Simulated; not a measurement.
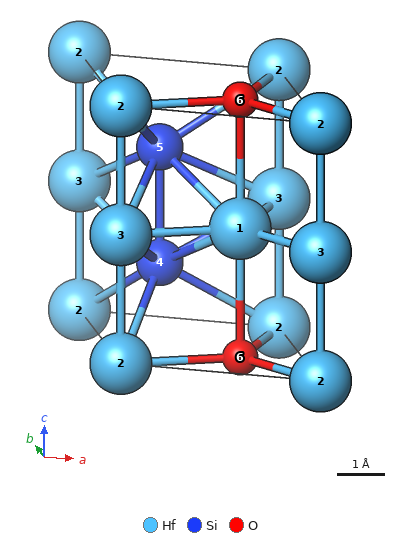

Fig. 1: The structure (ball-and-stick view of the cell of the calculation, seen slightly off an axis; atoms are numbered from 1 in the order of the input). An atom can appear more than once, as a periodic image.

# Band-structure calculation, with input and output: Hf3Si2O

The run: band-structure calculation of Hf3Si2O (P-6m2, 6 atoms in the cell). Method and program: DFT PBE, scalar-relativistic, plane waves, PAW, no spin polarisation.

The structure was made by a generator, so it may or may not be a known phase. Figures and captions count atoms from 1; the log counts them from 0 in places.

**The input**
```yaml
crystal:
  lattice:
    - [4.4990195875, 0.0, 0.0]
    - [-2.2495097938, 3.8962652549, 0.0]
    - [0.0, 0.0, 5.6960328745]
  atoms:
    - { symbol: Hf, position: [0.6666666667, 0.3333333333, 0.5] }
    - { symbol: Hf, position: [0.0, 0.0, 0.0] }
    - { symbol: Hf, position: [0.0, 0.0, 0.5] }
    - { symbol: Si, position: [0.3333333333, 0.6666666667, 0.2757182442] }
    - { symbol: Si, position: [0.3333333333, 0.6666666667, 0.7242817558] }
    - { symbol: O, position: [0.6666666667, 0.3333333333, 0.0] }
basis:
  ecutwfc: 420
kpoints:
  mp_grid: { grid: [12, 12, 8] }
  band_path:
    path:
      - [[0.0, 0.0, 0.0], [0.5, 0.0, 0.0], [0.33333333, 0.33333333, 0.0], [0.0, 0.0, 0.0], [0.0, 0.0, 0.5], [0.5, 0.0, 0.5], [0.33333333, 0.33333333, 0.5], [0.0, 0.0, 0.5]]
      - [[0.5, 0.0, 0.5], [0.5, 0.0, 0.0]]
      - [[0.33333333, 0.33333333, 0.5], [0.33333333, 0.33333333, 0.0]]
    npoints: 14
hamiltonian:
  xc: pbe
scf:
  occupations: { method: gaussian, width: 0.1 }
  n_extra_bands: 15
output:
  forces: true
  stress: true
  eigenvalues: true
  populations: true
  dos: { projected: true, de: 0.02, nscf_kmesh: { grid: [15, 15, 10] } }
  bader: true
  write_density: true
  write_potential: true
  elf: true
  volumetric_format: npy
```

Machine: 1 thread of Intel Xeon @ 2.50GHz (Skylake/Cascade Lake), 189 GiB of memory available, shared host.

Run as:
```bash
dft run input.yaml --threads 1 --pin off --max-ram 2560MiB --backend cpu --events-out ev --progress --plain --runs-dir out
```

**The program's output**
```
scf.n_extra_bands = 15 over 46 filled bands (N_el = 92.0): the run solves 61 bands
Engine: dft, x86_64-unknown-linux-gnu
Pseudopotentials: kind: paw
Pseudopotential: Hf, paw, valence charge 26, recommended cutoff 420 eV (normal), Hf.paw
Pseudopotential: Si, paw, valence charge 4, recommended cutoff 420 eV (normal), Si.paw
Pseudopotential: O, paw, valence charge 6, recommended cutoff 420 eV (normal), O.paw
Functional definition: PBE
  parameter kappa = 0.804
  parameter beta = 0.06672455060314922
  exchange = pbe_x(kappa = kappa, mu = beta*pi^2/3)
  correlation = pbe_c(beta = beta)
Crystal: 6 atoms, lattice volume = 99.848 Å³
Basis set: ecut = 420 eV, 1945 PW (Γ), exchange–correlation on 64×64×80 points (8 copies of the dense FFT grid, shifted against one another)
Bands: 61, of which v1, the nominal top of the filled ones, is band 46 counted from 1 (45 counted from 0)
Symmetry: 12 space group operations
Space group: P-6m2 (ITA 187), of the structure as read, at distance tolerance 4.6e-5 Å
k-points: 95 of 1152 (time reversal used)
Non-local potential: Hf, projectors of the file, l = 0: 3, l = 1: 2, l = 2: 2, l = 3: 3
Non-local potential: Si, projectors of the file, l = 0: 2, l = 1: 2, l = 2: 2
Non-local potential: O, projectors of the file, l = 0: 2, l = 1: 2, l = 2: 1
PAW form: soft (Blöchl's): semilocal exchange-correlation on the pseudo side does not see the compensation charge
PAW one-centre angular grid: Hf, 590 points (default); XC on 64 Gauss nodes
PAW one-centre angular grid: Si, 110 points (default); XC on 64 Gauss nodes
PAW one-centre angular grid: O, 110 points (default); XC on 64 Gauss nodes
Initial density: superposition of atomic densities (neutral atoms: chi_scale 0, normalization atom), corrected by the library's trained network
Initial wavefunctions: pseudopotential atomic-orbital guess
Functional: x = pbe(κ = 0.804, μ = 0.2195149727645171), c = pbe(β = 0.06672455060314922)
SCF iter   1: F=—  HF=-49002.035566 eV  |F-HF|=—  |Δ(HF+E_count)|=         —  Δρ=6.06e-3  dr2=4.99e-2  ethr=1.77e-3  ⟨swp⟩=5.3  Hψ=20322  notcnv=0  defer=26
preconditioner: auto → Kerker (q_TF=auto, 2.691 Å⁻¹)  [metal: Δε(μ)=0.005 eV  Ē_g=17.377 eV  σ=0.100 eV  W_gap=0.03  n_scr=22 (ndim 8)  ℏωp=34.5 eV  f_vac=0.000  D(μ)=4.21/eV (n_scr^D=34)]
SCF iter   2: F=—  HF=-49002.031354 eV  |F-HF|=—  |Δ(HF+E_count)|=   4.21e-3  Δρ=3.55e-3  dr2=1.91e-2  ethr=5.42e-5  ⟨swp⟩=1.3  Hψ=7006  notcnv=0  defer=78
SCF iter   3: F=—  HF=-49002.029132 eV  |F-HF|=—  |Δ(HF+E_count)|=   2.22e-3  Δρ=7.69e-4  dr2=1.33e-3  ethr=2.08e-5  ⟨swp⟩=2.0  Hψ=7501  notcnv=0  defer=78
SCF iter   4: F=—  HF=-49002.028538 eV  |F-HF|=—  |Δ(HF+E_count)|=   5.94e-4  Δρ=4.43e-4  dr2=4.29e-4  ethr=1.45e-6  ⟨swp⟩=2.2  Hψ=9415  notcnv=0  defer=78
SCF iter   5: F=—  HF=-49002.028472 eV  |F-HF|=—  |Δ(HF+E_count)|=   6.60e-5  Δρ=1.48e-4  dr2=5.97e-5  ethr=4.66e-7  ⟨swp⟩=2.0  Hψ=6931  notcnv=0  defer=78
SCF iter   6: F=—  HF=-49002.028499 eV  |F-HF|=—  |Δ(HF+E_count)|=   2.64e-5  Δρ=5.06e-5  dr2=2.85e-6  ethr=6.48e-8  ⟨swp⟩=2.0  Hψ=8626  notcnv=0  defer=83
SCF iter   7: F=—  HF=-49002.028497 eV  |F-HF|=—  |Δ(HF+E_count)|=   1.94e-6  Δρ=2.72e-5  dr2=9.06e-7  ethr=3.09e-9  ⟨swp⟩=3.1  Hψ=10240  notcnv=0  defer=83
SCF iter   8: F=-49002.028496 eV  HF=-49002.028496 eV  |F-HF|=5.97e-8  |Δ(HF+E_count)|=   2.48e-7  Δρ=9.77e-6  dr2=9.32e-8  ethr=1.09e-10  ⟨swp⟩=13.2  Hψ=48784  notcnv=0
SCF 1 converged in 8 iterations: F = -49002.028496 eV  dr2 = 9.32e-8
  greatest PAW one-centre occupation: 0.998 electrons in one spin orbital (limit 2), on the Hf atom at site 1 (counted from 0), in its partial waves of l = 3
```

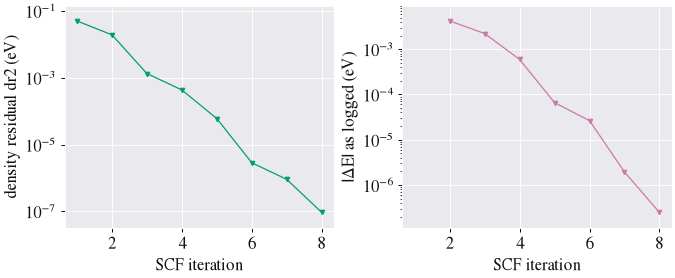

Fig. 2: Convergence of the self-consistent field: density residual dr2 and size of the energy change against the SCF iteration. The residual falls at every step.

```
NSCF: frozen V_eff on 129 k-points
NSCF: frozen V_eff on 162 k-points
SCF converged after 8 iterations
Free energy (F): -49002.028496 eV
Harris-Foulkes:  -49002.028496 eV  (|F-HF|=5.97e-8)
Internal energy: -49002.006263 eV  (E = F + TS)
E sigma→0 (E₀):  -49002.017380 eV
Entropy (-TS):   -0.022234 eV (-3.706 meV/atom)
Fermi energy:    16.949706 eV
--- Per-component energies (eV) ---
  E_band       = 1.710084
  E_kinetic    = 1534.502725
  E_local      = -18784.956092  (includes V_loc(G=0)·N_el)
  E_nonlocal   = -3633.915981
  E_hartree    = 8825.836090
  E_xc         = -1087.847583
  E_vxc        = -991.133715  (∫ρ·V_xc dr)
  E_paw        = -21966.226708  (= ΣΔE_a)
  E_vpaw       = 4225.526266  (= ΣTr[D̂ρ^β])
  E_aug_tail   = 0.002329  (compensation charges beyond the density's cutoff)
  E_ewald      = -13889.401043
  E_smearing   = -0.022234  (= −TS)
  E_closure    = -0.000000  (closes the sum)
  Σ components = -49002.028496   (vs F -49002.028496, Δ=0.00e0)
--- Forces (eV/Å), atoms counted from 1 ---
  atom   1  Hf     0.00000000     0.00000000     0.00000000
  atom   2  Hf    -0.00000000    -0.00000000     0.00000000
  atom   3  Hf    -0.00000000    -0.00000000     0.00000000
  atom   4  Si     0.00000000     0.00000000    -0.00254012
  atom   5  Si     0.00000000     0.00000000     0.00254012
  atom   6  O      0.00000000     0.00000000     0.00000000
  max |Σ_I F_I| component: 1.39e-16 eV/Å
--- Stress (GPa, compression-positive) ---
       -0.040256      -0.000000       0.000000
       -0.000000      -0.040256       0.000000
        0.000000       0.000000      -0.029843
  P = ⅓ Tr σ = -0.0368 GPa (-0.368 kbar)
--- Band table (eV; the first three rows and the last of 95) ---
  k-point 0: bands = ["-45.9447", "-45.1935", "-44.2486", "-14.6489", "-14.5888", "-14.5888", "-14.4263", "-14.4263", "-13.9097", "-12.7730", "-12.7730", "-12.7690", "-0.4645", "4.0434", "4.0461", "4.0699", "4.0699", "4.0980", "4.0980", "4.1061", "4.8301", "4.8402", "4.8499", "4.8499", "4.8548", "4.8576", "4.8576", "5.6671", "5.6887", "5.7204", "5.7204", "5.7636", "5.7636", "5.7748", "6.5060", "10.6629", "12.1810", "12.5558", "12.5558", "14.2014", "14.2014", "14.8083", "14.8698", "14.9184", "14.9184", "16.4284", "16.4284", "18.5537", "18.5537", "18.8805", "18.9424", "18.9424", "19.4539", "21.0490", "21.0490", "22.4752", "22.4752", "22.8667", "22.9360", "23.9398", "23.9398"]
  k-point 1: bands = ["-45.9445", "-45.1935", "-44.2487", "-14.6262", "-14.5869", "-14.5869", "-14.4280", "-14.4280", "-13.9134", "-12.7942", "-12.7732", "-12.7732", "-0.4586", "4.0436", "4.0461", "4.0699", "4.0699", "4.0979", "4.0979", "4.1054", "4.8302", "4.8403", "4.8499", "4.8499", "4.8548", "4.8577", "4.8577", "5.6674", "5.6887", "5.7203", "5.7203", "5.7632", "5.7632", "5.7736", "6.5348", "10.3799", "12.4440", "12.5707", "12.5707", "14.1186", "14.1186", "14.8585", "15.0123", "15.0123", "15.0585", "16.4989", "16.4989", "18.4578", "18.4578", "18.8751", "18.9696", "18.9696", "19.6395", "20.7099", "20.7099", "22.2481", "22.9505", "22.9585", "22.9585", "23.3741", "23.7373"]
  k-point 2: bands = ["-45.9443", "-45.1935", "-44.2491", "-14.5822", "-14.5822", "-14.5676", "-14.4325", "-14.4325", "-13.9244", "-12.8569", "-12.7738", "-12.7738", "-0.4443", "4.0442", "4.0461", "4.0700", "4.0700", "4.0976", "4.0976", "4.1039", "4.8303", "4.8408", "4.8500", "4.8500", "4.8548", "4.8578", "4.8578", "5.6682", "5.6887", "5.7201", "5.7201", "5.7623", "5.7623", "5.7706", "6.6086", "9.9009", "12.6121", "12.6121", "12.7811", "13.9329", "13.9329", "15.1824", "15.2680", "15.2680", "15.5628", "16.6540", "16.6540", "18.1220", "18.1220", "18.8093", "19.0469", "19.0469", "20.0672", "20.3502", "20.3502", "21.2371", "21.8373", "22.9102", "23.2709", "23.2709", "23.8071"]
  k-point 94: bands = ["-45.9437", "-45.1650", "-44.2822", "-14.6444", "-14.5921", "-14.5860", "-14.4714", "-13.9825", "-13.8884", "-13.2696", "-13.0111", "-12.5324", "-0.2879", "4.0404", "4.0427", "4.0694", "4.0707", "4.0959", "4.0994", "4.1041", "4.8428", "4.8468", "4.8504", "4.8505", "4.8559", "4.8626", "4.8703", "5.6538", "5.6801", "5.7261", "5.7287", "5.7589", "5.7634", "5.7650", "7.8545", "9.1292", "11.7356", "11.7768", "13.1179", "14.3177", "14.6223", "14.9312", "14.9674", "15.3721", "15.4674", "16.6492", "16.7032", "17.6834", "18.2405", "18.7836", "18.9963", "19.1922", "19.9952", "20.4959", "20.5783", "20.7457", "21.5033", "21.6955", "22.4969", "23.8127", "24.4826"]
--- Löwdin populations: 6 sites ---
  site symbol       q [e]
     0     Hf     25.6975
     1     Hf     25.2412
     2     Hf     26.1105
     3     Si      3.9965
     4     Si      3.9965
     5      O      6.6951
  spilling = 0.002856 (of n_electrons = 92.000000)
--- Bader charges: 6 sites ---
  site symbol  charge [e]  shift [e]
     0     Hf      0.9528     0.0000
     1     Hf      1.5385     0.0001
     2     Hf      0.3815     0.0000
     3     Si     -0.8249     0.0000
     4     Si     -0.8249     0.0000
     5      O     -1.2230     0.0001
  estimated error of the sums over rays = 8.0e-4 e
```

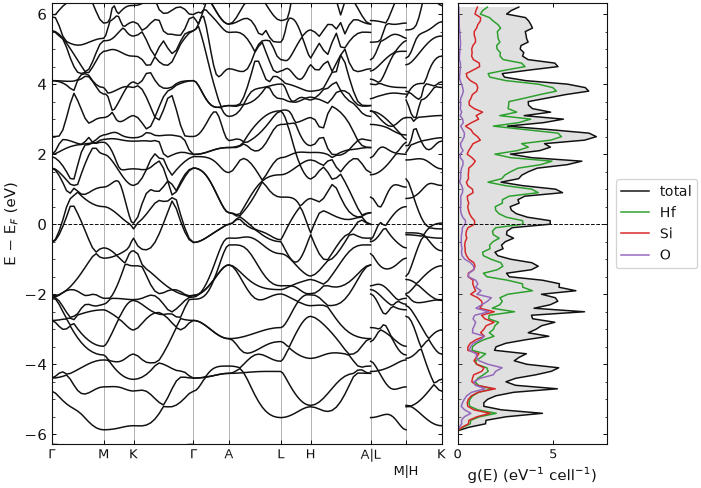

Fig. 3: Band structure along Γ–M–K–Γ–A–L–H–A|L–M|H–K and density of states (projected on Löwdin-orthogonalised atomic shells), with energies from the Fermi level. Bands cross the Fermi level: a metal at this level of theory.

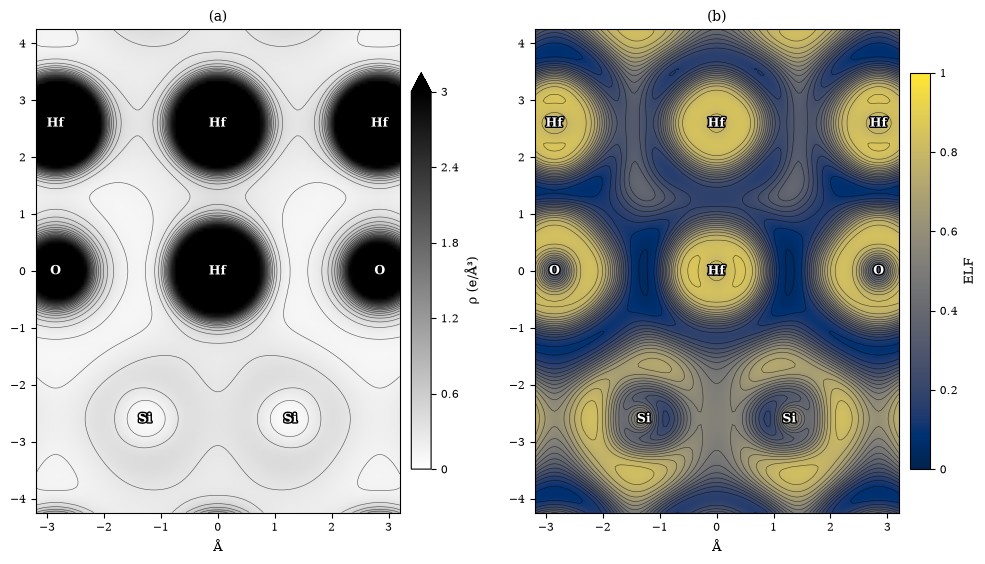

Fig. 4: (a) valence charge density (pseudo); (b) ELF on the (110) plane of the conventional cell. Si–Si (2.56 Å): ρ is about 0.33 e/Å³ halfway, a local maximum along the line; the ELF is about 0.55 at the midpoint. Hf–Hf (2.60 Å): the density is about 0.39 e/Å³ at the midpoint; the ELF is about 0.20 at the midpoint; no localised pair between them. Hf–O (2.60 Å): ρ at the midpoint is about 0.23 e/Å³; the ELF is about 0.15 at the midpoint (a polar contact without a shared pair, in a metal). Hf–Si (2.89 Å): the density is about 0.27 e/Å³ at the midpoint; the ELF is about 0.35 at the midpoint (a polar contact without a shared pair, in a metal). Hf–O (2.85 Å): ρ is about 0.13 e/Å³ halfway; the ELF is about 0.05 at the midpoint; a polar contact without a shared pair, in a metal. Away from the nuclei the density in this plane falls to 0.1 e/Å³ at its lowest. The strong features right at Hf lie inside the PAW spheres (semicore, d or f shells) and say nothing about bonding. Core electrons are frozen (PAW), so the fields are smoothed inside the atomic spheres.

**Results in brief**

- outcome: converged
- space group (tolerance 0.01 Å): P-6m2 (187)
- electrons treated: 92
- free energy: −49002.0285 eV
- Fermi energy: 16.950 eV
- gap on the k-point mesh: none (metallic)
- pressure: −0.04 GPa
- largest force (length of the vector): 0.003 eV/Å
- wall time: 7.1 min
- peak memory: 0.9 GiB

**Remarks**

Spin–orbit coupling is left out, which matters for Hf.
